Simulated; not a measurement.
# GdAlCu₄: which moments are parallel?

GdAlCu₄, hexagonal, space group P6̄m2 (No. 187). Collinear spins, PBEsol+U. Red arrows stand for moments up, blue ones for moments down; the arrows' direction in space is only a way to draw them. Other atoms are drawn small. Thin lines mark a cell that repeats in the calculation.

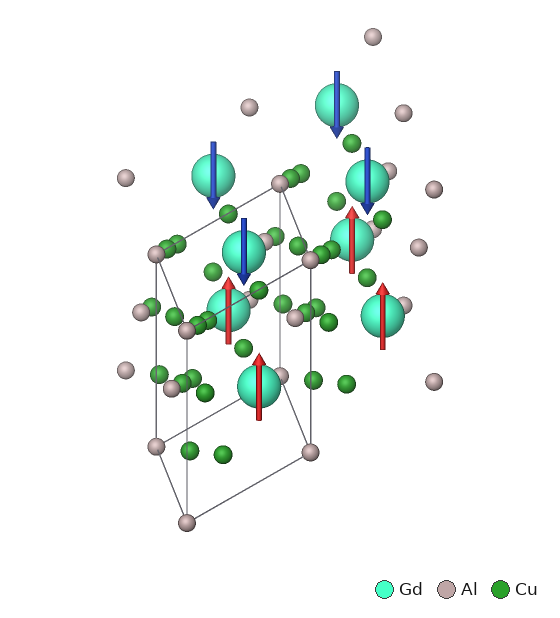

The Gd atoms carry 7.11 μB each, as the program attributes them to the atoms. Counted once each, as many moments point up as down, so the order is antiferromagnetic; the picture shows some atoms more than once. Seen from any one Gd atom, both Gd at 4.02 Å are antiparallel; of the 6 Gd at 5.14 Å, 2 are parallel and 4 antiparallel; of the 12 Gd at 6.53 Å, 8 are parallel and 4 antiparallel. One run doesn't tell whether another order has a lower energy.

Run time: 2.1 min on 4 threads of Arm Neoverse V1, shared host (SCF, PBEsol+U, spin-polarised, GdAlCu4, 12 atoms, k-mesh 8×4×8, cutoff 420 eV).
